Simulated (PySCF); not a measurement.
# RhCl (triplet): changing the method, part 2 of 2

PySCF 2.14.0; each run moves one setting of the base script, with the edits that it forces. The steps go on from the part before.

**4. ROKS**

Variant 2 changes SCF type: UKS → ROKS.

File input.py:

```python
from pyscf import gto, dft

mol = gto.M(
    atom='Rh 0 0 0; Cl 0 0 2.145',
    basis='def2-svp',
    ecp={'Rh': 'def2-svp'},
    charge=0,
    spin=2,
    verbose=4,
)
mf = dft.ROKS(mol, xc='bhandhlyp')
mf.level_shift = 0.3
mf.kernel()
mf.dip_moment()
print('orbital energies (hartree):', mf.mo_energy[..., max(0, mol.nelec[1]-3):mol.nelec[0]+3].round(4))
```

Run with:

```bash
$ python input.py
```

Log:

```text
PySCF version 2.14.0

[INPUT] verbose = 4
[INPUT] num. atoms = 2
[INPUT] num. electrons = 34
[INPUT] charge = 0
[INPUT] spin (= nelec alpha-beta = 2S) = 2
[INPUT] symmetry False subgroup None
[INPUT] Mole.unit = angstrom
[INPUT] Symbol           X                Y                Z      unit          X                Y                Z       unit  Magmom
[INPUT]  1 Rh     0.000000000000   0.000000000000   0.000000000000 AA    0.000000000000   0.000000000000   0.000000000000 Bohr   0.0
[INPUT]  2 Cl     0.000000000000   0.000000000000   2.145000000000 AA    0.000000000000   0.000000000000   4.053462537192 Bohr   0.0

nuclear repulsion = 71.2970694433007
number of shells = 19
number of NR pGTOs = 93
number of NR cGTOs = 49
basis = def2-svp
ecp = {'Rh': 'def2-svp'}

******** <class 'pyscf.dft.roks.ROKS'> ********
method = ROKS
initial guess = minao
damping factor = 0
level_shift factor = 0.3
DIIS = <class 'pyscf.scf.diis.CDIIS'>
diis_start_cycle = 1
diis_space = 8
diis_damp = 0
SCF conv_tol = 1e-09
SCF conv_tol_grad = None
SCF max_cycles = 50
direct_scf = True
direct_scf_tol = 1e-13
num. doubly occ = 16  num. singly occ = 2
XC library pyscf.dft.libxc version 7.0.0
    S. Lehtola, C. Steigemann, M. J.T. Oliveira, and M. A.L. Marques.,  SoftwareX 7, 1–5 (2018)
XC functionals = bhandhlyp
    A. D. Becke.,  J. Chem. Phys. 98, 1372 (1993)
    Defined through Gaussian implementation.
radial grids:
    Treutler-Ahlrichs [JCP 102, 346 (1995); DOI:10.1063/1.469408] (M4) radial grids

becke partition: Becke, JCP 88, 2547 (1988); DOI:10.1063/1.454033
pruning grids: <function nwchem_prune>
grids dens level: 3
symmetrized grids: False
atomic radii adjust function: <function treutler_atomic_radii_adjust>
small_rho_cutoff = 0
Set gradient conv threshold to 3.16228e-05
tot grids = 41056
init E= -560.37369440393
  HOMO = -0.577901097350411  LUMO = -0.0860137832115981  gap/eV = 13.38494
cycle= 1 E= -569.698586454139  delta_E= -9.32  |g|= 1.32  |ddm|= 1.93

WARN: HOMO 0.390698544997326 >= LUMO 0.246802986023576

cycle= 2 E= -568.23310868813  delta_E= 1.47  |g|= 2.76  |ddm|= 3.11
  HOMO = 0.123644573904123  LUMO = 0.178661962006764  gap/eV = 1.49710
cycle= 3 E= -570.123528299004  delta_E= -1.89  |g|= 1.02  |ddm|= 1.93
  HOMO = 0.00879846289239973  LUMO = 0.261223165122978  gap/eV = 6.86883
cycle= 4 E= -570.379427345286  delta_E= -0.256  |g|= 0.464  |ddm|= 0.659
  HOMO = -0.0246559297910316  LUMO = 0.24563665273881  gap/eV = 7.35504
cycle= 5 E= -570.440375667758  delta_E= -0.0609  |g|= 0.192  |ddm|= 0.352
  HOMO = -0.0313353500490354  LUMO = 0.235131845261016  gap/eV = 7.25094
cycle= 6 E= -570.453600353718  delta_E= -0.0132  |g|= 0.0642  |ddm|= 0.167
  HOMO = -0.0335073692858909  LUMO = 0.234006590114589  gap/eV = 7.27943
cycle= 7 E= -570.456399439412  delta_E= -0.0028  |g|= 0.0239  |ddm|= 0.0897
  HOMO = -0.033866543716852  LUMO = 0.234318045863354  gap/eV = 7.29767
cycle= 8 E= -570.457583990998  delta_E= -0.00118  |g|= 0.0152  |ddm|= 0.0628
  HOMO = -0.0351370860767818  LUMO = 0.234706207693236  gap/eV = 7.34281
cycle= 9 E= -570.458711373873  delta_E= -0.00113  |g|= 0.0121  |ddm|= 0.0718
  HOMO = -0.0365981802801826  LUMO = 0.233910840236575  gap/eV = 7.36093
cycle= 10 E= -570.459696315127  delta_E= -0.000985  |g|= 0.0091  |ddm|= 0.0709
  HOMO = -0.0403056474783182  LUMO = 0.233448037773535  gap/eV = 7.44922
cycle= 11 E= -570.4608871066  delta_E= -0.00119  |g|= 0.00897  |ddm|= 0.103
  HOMO = -0.0385689878559642  LUMO = 0.233424527992049  gap/eV = 7.40132
cycle= 12 E= -570.46145213612  delta_E= -0.000565  |g|= 0.00719  |ddm|= 0.0582
  HOMO = -0.0430929321506671  LUMO = 0.233145523211526  gap/eV = 7.51683
cycle= 13 E= -570.462008896139  delta_E= -0.000557  |g|= 0.00602  |ddm|= 0.0668
  HOMO = -0.0446767002290732  LUMO = 0.232474182285898  gap/eV = 7.54166
cycle= 14 E= -570.462706363189  delta_E= -0.000697  |g|= 0.0136  |ddm|= 0.118
  HOMO = -0.0453090819908931  LUMO = 0.232416560533011  gap/eV = 7.55730
cycle= 15 E= -570.462995624738  delta_E= -0.000289  |g|= 0.00935  |ddm|= 0.0676
  HOMO = -0.0471107125074101  LUMO = 0.232348450254158  gap/eV = 7.60447
cycle= 16 E= -570.463118796743  delta_E= -0.000123  |g|= 0.00701  |ddm|= 0.0428
  HOMO = -0.0471835387091983  LUMO = 0.232324359061302  gap/eV = 7.60580
cycle= 17 E= -570.463180280196  delta_E= -6.15e-05  |g|= 0.00537  |ddm|= 0.0272
  HOMO = -0.0464329272434634  LUMO = 0.232311028126425  gap/eV = 7.58501
cycle= 18 E= -570.463227308224  delta_E= -4.7e-05  |g|= 0.00359  |ddm|= 0.026
  HOMO = -0.0475256459098705  LUMO = 0.232200621419246  gap/eV = 7.61174
cycle= 19 E= -570.463246463943  delta_E= -1.92e-05  |g|= 0.00285  |ddm|= 0.0195
  HOMO = -0.0476631374099771  LUMO = 0.232103297119913  gap/eV = 7.61283
cycle= 20 E= -570.463255810167  delta_E= -9.35e-06  |g|= 0.00246  |ddm|= 0.014
  HOMO = -0.0477205920880408  LUMO = 0.232117861690085  gap/eV = 7.61479
cycle= 21 E= -570.463259819621  delta_E= -4.01e-06  |g|= 0.0016  |ddm|= 0.00728
  HOMO = -0.0476841916628044  LUMO = 0.232124457655253  gap/eV = 7.61398
cycle= 22 E= -570.463261680574  delta_E= -1.86e-06  |g|= 0.000788  |ddm|= 0.0038
  HOMO = -0.0476760050091149  LUMO = 0.232125426337952  gap/eV = 7.61378
cycle= 23 E= -570.463262359474  delta_E= -6.79e-07  |g|= 0.000414  |ddm|= 0.00231
  HOMO = -0.0477330951853036  LUMO = 0.232108861793542  gap/eV = 7.61489
cycle= 24 E= -570.463262656731  delta_E= -2.97e-07  |g|= 0.000362  |ddm|= 0.0021
  HOMO = -0.0477342207200006  LUMO = 0.232108146106825  gap/eV = 7.61490
cycle= 25 E= -570.463262792188  delta_E= -1.35e-07  |g|= 0.000229  |ddm|= 0.00124
  HOMO = -0.0477338295122768  LUMO = 0.232108259822716  gap/eV = 7.61489
cycle= 26 E= -570.463262847857  delta_E= -5.57e-08  |g|= 0.000136  |ddm|= 0.00072
  HOMO = -0.0477335879560498  LUMO = 0.232107652289095  gap/eV = 7.61487
cycle= 27 E= -570.46326287324  delta_E= -2.54e-08  |g|= 8.67e-05  |ddm|= 0.000489
  HOMO = -0.0477373907293389  LUMO = 0.232107109855846  gap/eV = 7.61496
cycle= 28 E= -570.463262886726  delta_E= -1.35e-08  |g|= 6.61e-05  |ddm|= 0.000405
  HOMO = -0.0477396651785761  LUMO = 0.232106453450484  gap/eV = 7.61500
cycle= 29 E= -570.463262893583  delta_E= -6.86e-09  |g|= 4.77e-05  |ddm|= 0.000282
  HOMO = -0.0477441787969445  LUMO = 0.23210515193017  gap/eV = 7.61509
cycle= 30 E= -570.463262897679  delta_E= -4.1e-09  |g|= 5e-05  |ddm|= 0.000288
  HOMO = -0.0477440479627132  LUMO = 0.232105142511571  gap/eV = 7.61508
cycle= 31 E= -570.463262899749  delta_E= -2.07e-09  |g|= 3.43e-05  |ddm|= 0.000172
  HOMO = -0.0477445829635511  LUMO = 0.232105113638468  gap/eV = 7.61510
cycle= 32 E= -570.463262900776  delta_E= -1.03e-09  |g|= 2.49e-05  |ddm|= 0.000125
  HOMO = -0.0477448972020394  LUMO = 0.232105073737316  gap/eV = 7.61511
cycle= 33 E= -570.463262901365  delta_E= -5.89e-10  |g|= 1.74e-05  |ddm|= 8.53e-05
  HOMO = -0.197739153107349  LUMO = -0.0678932430680561  gap/eV = 3.53329
Extra cycle  E= -570.463262901607  delta_E= -2.42e-10  |g|= 2.45e-05  |ddm|= 6.66e-05
converged SCF energy = -570.463262901607
Dipole moment(X, Y, Z, Debye): -0.00000, -0.00000, -4.73842
orbital energies (hartree): [-0.3383 -0.303  -0.2976 -0.2022 -0.1977 -0.0679  0.0246  0.0274]
```

Run time: 11 s. Hardware: 1 thread, shared host.

This run: E(SCF) = -570.463263 Eh (+0.0741 eV from the base), μ = 4.74 D.

**5. MP2 (UHF)**

Variant 3 changes step after the SCF: none → mp2; SCF type: UKS → UHF; functional: bhandhlyp → none (Hartree–Fock); frozen orbitals: none → 5.

File input.py:

```python
from pyscf import gto, scf, mp

mol = gto.M(
    atom='Rh 0 0 0; Cl 0 0 2.145',
    basis='def2-svp',
    ecp={'Rh': 'def2-svp'},
    charge=0,
    spin=2,
    verbose=4,
)
mf = scf.UHF(mol)
mf.level_shift = 0.3
mf.kernel()
mp.MP2(mf, frozen=5).kernel()
mf.dip_moment()
print('orbital energies (hartree):', [e[max(0, n-3):n+3].round(4) for e, n in zip(mf.mo_energy, mol.nelec)])
```

Run with:

```bash
$ python input.py
```

Log:

```text
PySCF version 2.14.0

[INPUT] verbose = 4
[INPUT] num. atoms = 2
[INPUT] num. electrons = 34
[INPUT] charge = 0
[INPUT] spin (= nelec alpha-beta = 2S) = 2
[INPUT] symmetry False subgroup None
[INPUT] Mole.unit = angstrom
[INPUT] Symbol           X                Y                Z      unit          X                Y                Z       unit  Magmom
[INPUT]  1 Rh     0.000000000000   0.000000000000   0.000000000000 AA    0.000000000000   0.000000000000   0.000000000000 Bohr   0.0
[INPUT]  2 Cl     0.000000000000   0.000000000000   2.145000000000 AA    0.000000000000   0.000000000000   4.053462537192 Bohr   0.0

nuclear repulsion = 71.2970694433007
number of shells = 19
number of NR pGTOs = 93
number of NR cGTOs = 49
basis = def2-svp
ecp = {'Rh': 'def2-svp'}

******** <class 'pyscf.scf.uhf.UHF'> ********
method = UHF
initial guess = minao
damping factor = 0
level_shift factor = 0.3
DIIS = <class 'pyscf.scf.diis.CDIIS'>
diis_start_cycle = 1
diis_space = 8
diis_damp = 0
SCF conv_tol = 1e-09
SCF conv_tol_grad = None
SCF max_cycles = 50
direct_scf = True
direct_scf_tol = 1e-13
number electrons alpha = 18  beta = 16
Set gradient conv threshold to 3.16228e-05
init E= -558.623549907375
[... the frontier-level lines of each cycle are left out ...]

cycle= 1 E= -568.425705179504  delta_E= -9.8  |g|= 0.966  |ddm|= 1.95
cycle= 2 E= -568.750279611439  delta_E= -0.325  |g|= 0.797  |ddm|= 1.45
cycle= 3 E= -568.984151699248  delta_E= -0.234  |g|= 0.295  |ddm|= 0.49
cycle= 4 E= -569.046455575982  delta_E= -0.0623  |g|= 0.107  |ddm|= 0.331
cycle= 5 E= -569.069301499513  delta_E= -0.0228  |g|= 0.0551  |ddm|= 0.232
cycle= 6 E= -569.078888394452  delta_E= -0.00959  |g|= 0.034  |ddm|= 0.154
cycle= 7 E= -569.083103081485  delta_E= -0.00421  |g|= 0.0232  |ddm|= 0.0985
cycle= 8 E= -569.085324559785  delta_E= -0.00222  |g|= 0.0195  |ddm|= 0.07
cycle= 9 E= -569.087083041514  delta_E= -0.00176  |g|= 0.018  |ddm|= 0.0618
cycle= 10 E= -569.089409123563  delta_E= -0.00233  |g|= 0.017  |ddm|= 0.0869
[... 15 lines of further cycles left out ...]
cycle= 26 E= -569.101225543166  delta_E= -9.49e-08  |g|= 9.22e-05  |ddm|= 0.00085
cycle= 27 E= -569.101225576957  delta_E= -3.38e-08  |g|= 7.35e-05  |ddm|= 0.0007
cycle= 28 E= -569.101225583571  delta_E= -6.61e-09  |g|= 5.67e-05  |ddm|= 0.000325
cycle= 29 E= -569.101225597104  delta_E= -1.35e-08  |g|= 3.52e-05  |ddm|= 0.000232
cycle= 30 E= -569.101225604528  delta_E= -7.42e-09  |g|= 2.62e-05  |ddm|= 0.000203
cycle= 31 E= -569.101225608708  delta_E= -4.18e-09  |g|= 1.98e-05  |ddm|= 0.00016
cycle= 32 E= -569.101225611064  delta_E= -2.36e-09  |g|= 1.55e-05  |ddm|= 0.00011
cycle= 33 E= -569.101225613191  delta_E= -2.13e-09  |g|= 1.21e-05  |ddm|= 0.000118
cycle= 34 E= -569.101225614227  delta_E= -1.04e-09  |g|= 9.37e-06  |ddm|= 7.47e-05
cycle= 35 E= -569.101225615096  delta_E= -8.7e-10  |g|= 7.67e-06  |ddm|= 8.78e-05
Extra cycle  E= -569.101225615238  delta_E= -1.41e-10  |g|= 4.83e-06  |ddm|= 1.95e-05
converged SCF energy = -569.101225615238  <S^2> = 2.0084021  2S+1 = 3.0055962

******** <class 'pyscf.mp.ump2.UMP2'> ********
nocc = (np.int64(13), np.int64(11)), nmo = (44, 44)
frozen orbitals 5
E(UMP2) = -569.516002946495  E_corr = -0.414777331257837
E(SCS-UMP2) = -569.482591637923  E_corr = -0.381366022685352
E_corr(same-spin) = -0.134269355566214
E_corr(oppo-spin) = -0.280507975691622
Dipole moment(X, Y, Z, Debye):  0.00000, -0.00000, -5.85262
orbital energies (hartree): [array([-0.3823, -0.3717, -0.3654, -0.0085,  0.0712,  0.0756]), array([-0.4024, -0.3578, -0.3577, -0.0007,  0.0697,  0.0795])]
```

Wall time 2.2 s (1 thread, shared host).

Result: E(SCF) = -569.101226 Eh, E(MP2) − E(SCF) = -0.41478 Eh, ⟨S²⟩ = 2.008, μ = 5.85 D (of the SCF density).

**6. All runs together**

The summary covers parts 1 to 2.

```
                run  E(SCF) (hartree)  from base (eV)  cycles  gap, α spin (eV)  SCF dipole (D)                            after the SCF
               base       -570.465985               0      37              6.17            4.72                                      n/a
population analysis       -570.465985          0.0000      37              6.17            4.72                                      n/a
               ROKS       -570.463263         +0.0741      33               n/a            4.74                                      n/a
          MP2 (UHF)       -569.101226  not comparable      35              9.71            5.85  MP2 correlation -11.287 eV, core frozen
```

Wall time on 1 thread, shared host, start-up included: base 12 s; population analysis 12 s; ROKS 11 s; MP2 (UHF) 2.2 s.

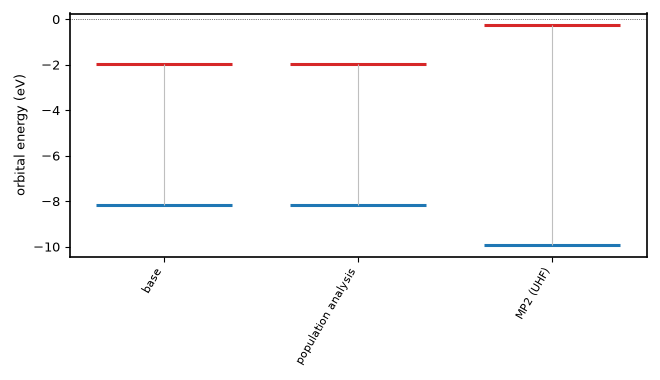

Highest filled (blue) and lowest empty (red) level of each run. Open-shell runs show the α spin alone.

**Reading.** Total energies from different bases, Hamiltonians or methods carry different errors, so properties are taken as differences within one set-up.
